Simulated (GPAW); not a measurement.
## Core-hole calculation of the O K edge in NbAgO3 (Pm-3m)

What does one-electron theory with a core hole give for the O K edge of NbAgO3 (Pm-3m)?

Main program and level: GPAW 26.7.0; X-ray absorption from dipole matrix elements to empty bands, plane-wave PAW LDA.

## Step 1: The structure

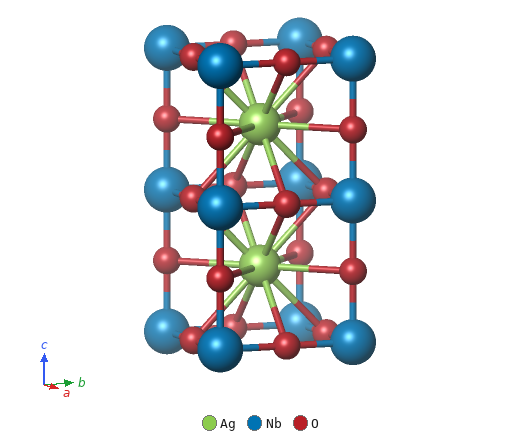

The cell as given, slightly off an axis (silver green, niobium blue, oxygen red). 1×1×2 cells are drawn. Some periodic images of atoms are drawn too.

As a file:

```xyz
5
Lattice="4.0240 0.0000 0.0000 0.0000 4.0240 0.0000 0.0000 0.0000 4.0240" Properties=species:S:1:pos:R:3 pbc="T T T"
Ag    2.0120    2.0120    2.0120
Nb    0.0000    0.0000    0.0000
O     0.0000    0.0000    2.0120
O     0.0000    2.0120    0.0000
O     2.0120    0.0000    0.0000
```

## Step 2: Ground state of the crystal

The ground state comes first: it tells whether the system has a gap, which decides how the excited electron is treated.

The input, scf.py:

```python
import numpy as np
from ase import Atoms
from ase.parallel import parprint, paropen
from gpaw import GPAW, PW, FermiDirac, Mixer, MixerDif, setup_paths
from gpaw.test import gen
setup_paths.insert(0, '.')
gen('O', name='nch1s', xcname='LDA', corehole=(1, 0, 0), write_xml=True)
from gpaw.mpi import world
world.barrier()

atoms = Atoms('AgNbO3',
    cell=[[4.023986, 0, 0],
     [0, 4.023986, 0],
     [0, 0, 4.023986]],
    scaled_positions=[[0.5, 0.5, 0.5],
     [0, 0, 0],
     [0, 0, 0.5],
     [0, 0.5, 0],
     [0.5, 0, 0]],
    pbc=True)
atoms.calc = calc = GPAW(legacy_gpaw=True, mode=PW(500), xc='LDA', setups={2: 'nch1s'},
    kpts={'size': (6, 6, 6), 'gamma': True}, occupations=FermiDirac(0.05),
    charge=0, mixer=Mixer(0.1, 5, 50), maxiter=150,
    convergence={'density': 0.0001}, txt='scf.txt')
energy = atoms.get_potential_energy() + calc.get_reference_energy()
ef = calc.get_fermi_level()
out = dict(energy=energy, fermi=ef, forces=atoms.get_forces().tolist())
parprint(f'all-electron energy {energy:.4f} eV, Fermi level {ef:.4f} eV')
ev = np.array([[calc.get_eigenvalues(k, s) for k in range(len(calc.get_ibz_k_points()))] for s in range(calc.get_number_of_spins())])
out['homo'], out['lumo'], out['counts'] = ev[ev < ef].max(), ev[ev > ef].min(), sorted(set((ev < ef).sum((0, 2)).tolist()))
out['filled'] = (ev[:, 0] < ef).sum(1).tolist()
import json
with paropen('out.json', 'w') as f:
    json.dump(out, f)
```

On the command line:

```console
OMP_NUM_THREADS=1 mpirun -n 4 gpaw python scf.py
```

Numbers of over 12 decimals in the logs are rounded to 6 here.

Log:

```text
Input parameters:
  convergence: {density: 0.0001}
  kpts: {gamma: True,
         size: (6, 6, 6)}
  maxiter: 150
  mixer: {backend: pulay,
          beta: 0.1,
          method: separate,
          nmaxold: 5,
          weight: 50}
  mode: {ecut: 500.0,
         name: pw}
  occupations: {fixmagmom: False,
                name: fermi-dirac,
                width: 0.05}
  setups: {2: nch1s}

Initialize ...

[... PAW data sets ...]

Reference energy: -254343.786517  # eV

Spin-paired calculation

[... convergence settings ...]
Symmetries present (total): 16
  [... symmetry matrices ...]

216 k-points: 6 x 6 x 6 Monkhorst-Pack grid + [1/12,1/12,1/12]
40 k-points in the irreducible part of the Brillouin zone
       k-points in crystal coordinates                weights
   0:     0.00000000    0.00000000    0.00000000          1/216
   1:     0.00000000    0.00000000    0.16666667          2/216
   2:     0.00000000    0.00000000    0.33333333          2/216
   3:     0.00000000    0.00000000    0.50000000          1/216
   4:     0.16666667    0.00000000    0.00000000          4/216
   5:     0.16666667    0.00000000    0.16666667          8/216
   6:     0.16666667    0.00000000    0.33333333          8/216
   7:     0.16666667    0.00000000    0.50000000          4/216
   8:     0.16666667    0.16666667    0.00000000          4/216
   9:     0.16666667    0.16666667    0.16666667          8/216
          ...
  39:     0.50000000    0.50000000    0.50000000          1/216

Wave functions: Plane wave expansion
  Cutoff energy: 500.000 eV
  Number of coefficients (min, max): 1634, 1675
  Pulay-stress correction: 0.000000 eV/Ang^3 (de/decut=0.000000)
  Using FFTW library
  Wavefunction extrapolation:
    Improved wavefunction reuse through dual PAW basis

Occupation numbers: Fermi-Dirac:
  width: 0.0500  # eV

Eigensolver
   Davidson(niter=2)

Densities:
  Coarse grid: 21*21*21 grid
  Fine grid: 42*42*42 grid
  Total Charge: 0.000000

Density mixing:
  Method: separate
  Backend: pulay
  Linear mixing parameter: 0.1
  old densities: 5
  Width of damping distribution: 1.1
  Damping of long wavelength oscillations: 50

[... Hamiltonian set-up ...]
Number of atoms: 5
Number of atomic orbitals: 37
Number of bands in calculation: 33
Number of valence electrons: 48
Bands to converge: occupied

... initialized

Initializing position-dependent things.

Density initialized from atomic densities
Creating initial wave functions:
  33 bands from LCAO basis set

Positions:
   0 Ag     2.011993    2.011993    2.011993    ( 0.0000,  0.0000,  0.0000)
   1 Nb     0.000000    0.000000    0.000000    ( 0.0000,  0.0000,  0.0000)
   2 O      0.000000    0.000000    2.011993    ( 0.0000,  0.0000,  0.0000)
   3 O      0.000000    2.011993    0.000000    ( 0.0000,  0.0000,  0.0000)
   4 O      2.011993    0.000000    0.000000    ( 0.0000,  0.0000,  0.0000)

Unit cell:
           periodic     x           y           z      points  spacing
  1. axis:    yes    4.023986    0.000000    0.000000    21     0.1916
  2. axis:    yes    0.000000    4.023986    0.000000    21     0.1916
  3. axis:    yes    0.000000    0.000000    4.023986    21     0.1916

  Lengths:   4.023986   4.023986   4.023986
  Angles:   90.000000  90.000000  90.000000

Effective grid spacing dv^(1/3) = 0.1916

iter:   1   -49.414197
iter:   2   -44.858934   -1.00  -0.97
iter:   3   -41.230655   -0.61  -1.10
iter:   4   -41.515442   -2.00  -1.47
iter:   5   -41.032605   -1.71  -1.42
iter:   6   -41.052963   -2.62  -2.22
iter:   7   -41.046432c  -2.25  -2.12
iter:   8   -40.995386   -2.87  -2.16
iter:   9   -40.996059   -4.05  -2.84
iter:  10   -40.994127c  -4.52  -2.88
iter:  11   -40.993983c  -5.26  -3.48
iter:  12   -40.993948c  -5.36  -3.80
iter:  13   -40.993952c  -6.66  -4.18c
iter:  14   -40.993946c  -7.03  -4.52c
iter:  15   -40.993946c  -8.27c -4.56c

Converged after 15 iterations.

Dipole moment: (-0.000000, -0.000000, -0.000000) |e|*Ang

Energy contributions relative to reference atoms: (reference = -254343.786517)

Kinetic:         +6.365747
Potential:      -17.418842
External:        +0.000000
XC:             -29.589031
Entropy (-ST):   -0.000000
Local:           -0.351819
SIC:             +0.000000
--------------------------
Free energy:    -40.993946
Extrapolated:   -40.993946

Showing only first 2 kpts
 Kpt  Band  Eigenvalues  Occupancy
  0    22      3.78808    2.00000
  0    23      3.78808    2.00000
  0    24      6.32863    0.00000
  0    25      6.32863    0.00000

  1    22      4.02575    2.00000
  1    23      4.02575    2.00000
  1    24      6.29122    0.00000
  1    25      6.98880    0.00000

Fermi level: 5.53958

Gap: 1.274 eV
Transition (v -> c):
  (s=0, k=36, n=23, [0.50, 0.50, 0.00]) -> (s=0, k=24, n=24, [0.50, 0.00, 0.00])
Direct/indirect transitions are different
Direct gap: 1.485 eV
Transition at: (s=0, k=24, n=23, [0.50, 0.00, 0.00])

Forces in eV/Ang:
  0 Ag   -0.00000   -0.00000    0.00000
  1 Nb    0.00000    0.00000    0.00000
  2 O     0.00000    0.00000    0.00000
  3 O     0.00000   -0.00000    0.00000
  4 O    -0.00000   -0.00000    0.00000
Scalar-relativistic atomic LDA calculation for O (Oxygen, Z=8)
Core hole in 1s state (1s occupation: 2.0)
300 radial gridpoints.
|------------------------------------------------|
|------------------------------------------------|
[... the atom generator's iteration count ...]

Energy contributions:
-------------------------
Kinetic:      +74.266897
XC:            -7.772280
Potential:   -141.018865
-------------------------
Total:        -74.524248

state      eigenvalue         ekin         rmax
-----------------------------------------------
1s^2.0 :   -18.772897    28.821965        0.130
2s^2.0 :    -0.872866     3.204810        0.874
2p^4.0 :    -0.337925     2.553337        0.813
-----------------------------------------------
(units: Bohr and Hartree)

Generating PAW setup
Kinetic energy of the core from tauc = 57.689706
Cutoffs:
rc(s)=1.300
rc(p)=1.130
rc(d)=1.170
rc(vbar)=1.300
rc(comp)=1.260
rc(nct)=1.300

Kinetic energy of the core states: 57.643930
Charge: 0.0
Core electrons: 2.0
Valence electrons: 6.0
Pseudo-core charge: 0.000776
Shape function alpha=6.299
Pseudo-electron charge 5.666261
state    eigenvalue         norm
--------------------------------
2s(2) :    -0.872866     1.079797
*s    :     0.127134
2p(4) :    -0.337925     0.876472
*p    :     0.662075
*d    :     0.000000
--------------------------------

Diagonalizing with gridspacing h=0.050

state   all-electron     PAW
-------------------------------
2s:      -0.872866    -0.873954
2p:      -0.337925    -0.341740
*d:                    0.050276
*f:                    0.077289
-------------------------------
all-electron energy -254384.7805 eV, Fermi level 5.5396 eV
```

Wall time 12 s (4 MPI ranks of Arm Neoverse V2, shared host); peak memory 0.2 GiB; 48 s of CPU time.

The mesh shows a gap of 1.27 eV, so the hole is first treated in a charged cell, without the excited electron.

## Step 3: Spectrum without a core hole, O atom 3

Without a hole the spectrum is the empty density of states of the right symmetry on the absorber, weighted by matrix elements. It needs only the small cell and serves as the baseline. The data set with a hole of occupation 0 only carries the core orbital.

The absorber has 2 Nb at 2.01 Å (linear, site symmetry 4/mmm).

The input, xas.py:

```python
import numpy as np
from ase import Atoms
from ase.parallel import parprint, paropen
from gpaw import GPAW, PW, FermiDirac, Mixer, MixerDif, setup_paths
from gpaw.test import gen
setup_paths.insert(0, '.')
gen('O', name='nch1s', xcname='LDA', corehole=(1, 0, 0), write_xml=True)
from gpaw.mpi import world
world.barrier()

atoms = Atoms('AgNbO3',
    cell=[[4.023986, 0, 0],
     [0, 4.023986, 0],
     [0, 0, 4.023986]],
    scaled_positions=[[0.5, 0.5, 0.5],
     [0, 0, 0],
     [0, 0, 0.5],
     [0, 0.5, 0],
     [0.5, 0, 0]],
    pbc=True)
atoms.calc = calc = GPAW(legacy_gpaw=True, mode=PW(500), xc='LDA', setups={2: 'nch1s'},
    kpts={'size': (6, 6, 6), 'gamma': True}, occupations=FermiDirac(0.02),
    charge=0, mixer=Mixer(0.1, 5, 50), maxiter=150,
    convergence={'density': 0.0001}, txt='scf.txt')
energy = atoms.get_potential_energy() + calc.get_reference_energy()
ef = calc.get_fermi_level()
out = dict(energy=energy, fermi=ef, forces=atoms.get_forces().tolist())
parprint(f'all-electron energy {energy:.4f} eV, Fermi level {ef:.4f} eV')
ev = np.array([[calc.get_eigenvalues(k, s) for k in range(len(calc.get_ibz_k_points()))] for s in range(calc.get_number_of_spins())])
out['homo'], out['lumo'], out['counts'] = ev[ev < ef].max(), ev[ev > ef].min(), sorted(set((ev < ef).sum((0, 2)).tolist()))
out['filled'] = (ev[:, 0] < ef).sum(1).tolist()

from ase.units import Ha
from gpaw.xas import dipole_matrix_elements
nb = int(calc.get_number_of_electrons() / 2) + 47
top, nb = nb, nb + 8 + nb // 12
nscf = calc.fixed_density(kpts={'size': (6, 6, 6), 'gamma': True}, nbands=nb,
    convergence={'bands': top, 'eigenstates': 1e-5}, maxiter=60, txt='nscf.txt')
cell = atoms.cell.array
ops = [cell.T @ U.T @ np.linalg.inv(cell.T) for U in nscf.wfs.kd.symmetry.op_scc]
filled = [24]  # bands filled in the ground state, by spin
E = np.arange(-25, 34, 0.1)
fwhm = np.interp(E, [4, 25], [0.9, 3.5])
Y, X, zero, highest = 0, 0, 1e9, 1e9
for spin in range(nscf.get_number_of_spins()):
    wfs = nscf.wfs
    A = dipole_matrix_elements(wfs.setups[2])
    eps = np.zeros((wfs.kd.nibzkpts, nb))
    d = np.zeros((3, A.shape[1], wfs.kd.nibzkpts, nb), complex)
    for kpt in wfs.kpt_u:
        if kpt.s == spin and 2 in kpt.P_ani:
            eps[kpt.k] = kpt.eps_n * Ha
            d[:, :, kpt.k] = (kpt.weight * wfs.nspins / 2) ** 0.5 * np.inner(A, kpt.P_ani[2])
    world.sum(eps)
    world.sum(d)
    T = np.einsum('amkn,bmkn->abkn', d, d.conj()).real
    T = sum(np.einsum('ai,ijkn,bj->abkn', R, T, R) for R in ops) / len(ops)
    empty = np.ones_like(eps, bool) & (np.arange(nb) >= filled[spin])
    zero, highest = min(zero, eps[empty].min()), min(highest, eps[:, top - 1].min())
    lines = [(eps, T, empty)] if spin == 0 else lines + [(eps, T, empty)]
for eps, T, empty in lines:
    f = np.einsum('aakn->akn', T).reshape(3, -1)
    x = eps.ravel() - zero
    w = np.interp(x, E, fwhm) / 2.35482
    g = np.exp(-0.5 * ((E[:, None] - x) / w) ** 2) / (w * (2 * np.pi) ** 0.5)
    Y = Y + (f * empty.ravel()) @ g.T
    X = X + (f * ~empty.ravel()) @ g.T
out.update(E=E.round(2).tolist(), xas=Y.tolist(), xes=X.tolist(), zero=zero, valid=highest - zero, nk=len(eps), nb=nb)
for i in range(0, len(E), 10):
    parprint(f'{E[i]:7.2f}', *(f'{v:10.3e}' for v in Y[:, i]))
import json
with paropen('out.json', 'w') as f:
    json.dump(out, f)
```

On the command line:

```console
OMP_NUM_THREADS=1 mpirun -n 4 gpaw python xas.py
```

Log:

```text
Input parameters:
  convergence: {density: 0.0001}
  kpts: {gamma: True,
         size: (6, 6, 6)}
  maxiter: 150
  mixer: {backend: pulay,
          beta: 0.1,
          method: separate,
          nmaxold: 5,
          weight: 50}
  mode: {ecut: 500.0,
         name: pw}
  occupations: {fixmagmom: False,
                name: fermi-dirac,
                width: 0.02}
  setups: {2: nch1s}

Initialize ...

[...]
*p    :     0.662075
*d    :     0.000000
--------------------------------

Diagonalizing with gridspacing h=0.050

state   all-electron     PAW
-------------------------------
2s:      -0.872866    -0.873954
2p:      -0.337925    -0.341740
*d:                    0.050276
*f:                    0.077289
-------------------------------
all-electron energy -254384.7805 eV, Fermi level 5.5458 eV
[...]
32.00  6.725e-05  6.725e-05  8.085e-05
  33.00  6.716e-05  6.716e-05  1.121e-04
[key lines of the parts left out:]
Converged after 15 iterations.
Dipole moment: (-0.000000, -0.000000, -0.000000) |e|*Ang
Free energy:    -40.993946
Fermi level: 5.54576
```

Wall time 27 s (4 MPI ranks); peak memory 0.27 GiB.

The O K spectrum, O atom 3, no core hole (energy from the lowest empty level; intensity scaled to a mean of 1 over the first 20 eV):

```csv
E (eV),intensity
-2.0,0.00
-0.5,0.00
1.0,0.57
2.5,2.33
4.0,0.85
5.5,0.65
7.0,1.57
8.5,1.87
10.0,0.40
11.5,0.36
13.0,1.53
14.5,1.01
16.0,0.45
17.5,0.58
19.0,0.96
20.5,1.13
22.0,0.77
23.5,0.37
25.0,0.28
26.5,0.37
28.0,0.50
29.5,0.62
31.0,0.72
```

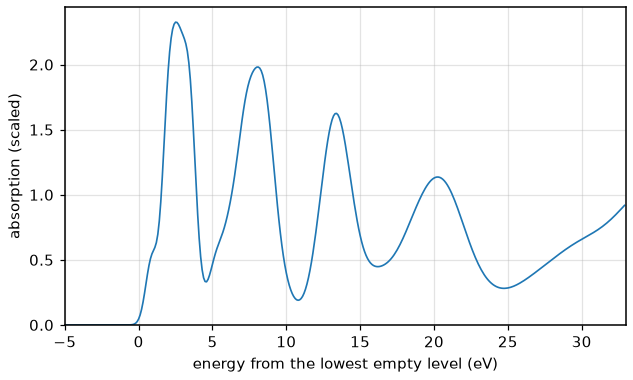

The O K edge, O atom 3, no core hole: main maxima at 2.5, 8.1 and 13.4 eV.

Main maxima below 24 eV (height): 2.5 eV (2.33), 8.1 eV (1.98), 13.4 eV (1.63) and 20.2 eV (1.14). A K edge sees empty p states; the first features are O p mixed into the empty d states of the Nb neighbours, and the broad ones above probably into the cations' higher empty bands.

The same matrix elements for filled bands give the O K emission of O atom 3 (ground-state approximation; energy from the lowest empty level, largest value 1):

```csv
E (eV),emission
-24.0,0.00
-22.5,0.00
-21.0,0.00
-19.5,0.00
-18.0,0.00
-16.5,0.00
-15.0,0.00
-13.5,0.00
-12.0,0.00
-10.5,0.00
-9.0,0.00
-7.5,0.03
-6.0,0.69
-4.5,0.77
-3.0,0.87
-1.5,0.88
0.0,0.00
1.5,0.00
3.0,0.00
```

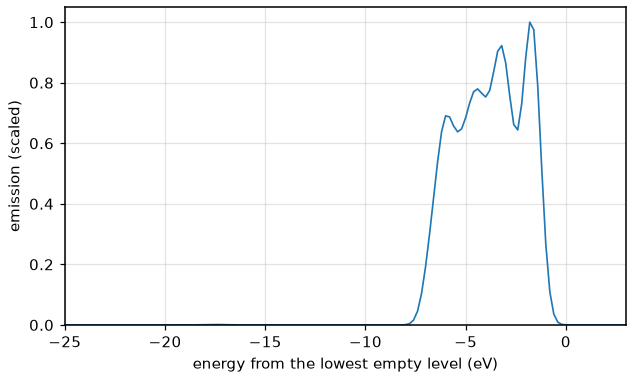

X-ray emission from the filled bands.

Emission maxima: -3.2 eV (0.92) and -1.8 eV (1.00).

## Step 4: Reference energy of the supercell

The photon energy needs a difference of total energies, so the cell and mesh of the coming hole run are first run without a hole.

scf.py, as its differences from that of step 2:

```diff
@@ -10,14 +10,29 @@
 
-atoms = Atoms('AgNbO3',
-    cell=[[4.023986, 0, 0],
-     [0, 4.023986, 0],
-     [0, 0, 4.023986]],
-    scaled_positions=[[0.5, 0.5, 0.5],
+atoms = Atoms('Ag4Nb4O12',
+    cell=[[4.023986, 4.023986, 4.023986],
+     [-4.023986, 4.023986, -4.023986],
+     [-4.023986, 4.023986, 4.023986]],
+    scaled_positions=[[0.5, 0, 0],
+     [0, 0.5, 0],
+     [0.5, 0.5, 0.5],
+     [0, 0, 0.5],
      [0, 0, 0],
-     [0, 0, 0.5],
-     [0, 0.5, 0],
-     [0.5, 0, 0]],
+     [0.5, 0.5, 0],
+     [0, 0.5, 0.5],
+     [0.5, 0, 0.5],
+     [0, 0.75, 0.25],
+     [0.5, 0.25, 0.25],
+     [0, 0.25, 0.75],
+     [0.5, 0.75, 0.75],
+     [0.25, 0.25, 0],
+     [0.75, 0.75, 0],
+     [0.25, 0.75, 0.5],
+     [0.75, 0.25, 0.5],
+     [0.25, 0, 0.75],
+     [0.75, 0.5, 0.75],
+     [0.25, 0.5, 0.25],
+     [0.75, 0, 0.25]],
     pbc=True)
-atoms.calc = calc = GPAW(legacy_gpaw=True, mode=PW(500), xc='LDA', setups={2: 'nch1s'},
-    kpts={'size': (6, 6, 6), 'gamma': True}, occupations=FermiDirac(0.05),
+atoms.calc = calc = GPAW(legacy_gpaw=True, mode=PW(500), xc='LDA', setups={8: 'nch1s'},
+    kpts={'size': (3, 3, 3), 'gamma': True}, occupations=FermiDirac(0.02),
     charge=0, mixer=Mixer(0.1, 5, 50), maxiter=150,
```

On the command line:

```console
OMP_NUM_THREADS=1 mpirun -n 4 gpaw python scf.py
```

Log:

```text
Input parameters:
  convergence: {density: 0.0001}
  kpts: {gamma: True,
         size: (3, 3, 3)}
  maxiter: 150
  mixer: {backend: pulay,
          beta: 0.1,
          method: separate,
          nmaxold: 5,
          weight: 50}
  mode: {ecut: 500.0,
         name: pw}
  occupations: {fixmagmom: False,
                name: fermi-dirac,
                width: 0.02}
  setups: {8: nch1s}

Initialize ...

[...]
2s(2) :    -0.872866     1.079797
*s    :     0.127134
2p(4) :    -0.337925     0.876472
*p    :     0.662075
*d    :     0.000000
--------------------------------

Diagonalizing with gridspacing h=0.050

state   all-electron     PAW
-------------------------------
2s:      -0.872866    -0.873954
2p:      -0.337925    -0.341740
*d:                    0.050276
*f:                    0.077289
-------------------------------
all-electron energy -1017539.0673 eV, Fermi level 5.4729 eV
[key lines of the parts left out:]
Converged after 26 iterations.
Dipole moment: (0.000000, 0.000000, 0.000000) |e|*Ang
Free energy:   -163.921250
Fermi level: 5.47288
```

Elapsed: 70 s, on 4 MPI ranks; peak memory 0.31 GiB; 4.7 min of CPU time.

Reference energy: -1017539.067 eV with the cores included.

(Continued in part 2 of 2.)

[Banner, clock and machine lines of the logs are left out without a mark of their own.]

[Logs are printed without paths, hosts, clocks, repeated set-up lines and the standing remarks that a program may print on its own settings, such as how far it seeks lower states.]

[Hosts, paths, dates, database ids (printed as entryN), source tags and the programs' standing remarks are cut or masked in the printed files.]

[Lists of maxima count a maximum above −3 eV only where it reaches 4 % of the highest in the window and stands out from its surroundings by 2 % of it (1.5 % where it reaches 55 %); shoulders and weaker maxima are passed over, and of the rest the first, up to two pre-edge ones and the few strongest are named.]
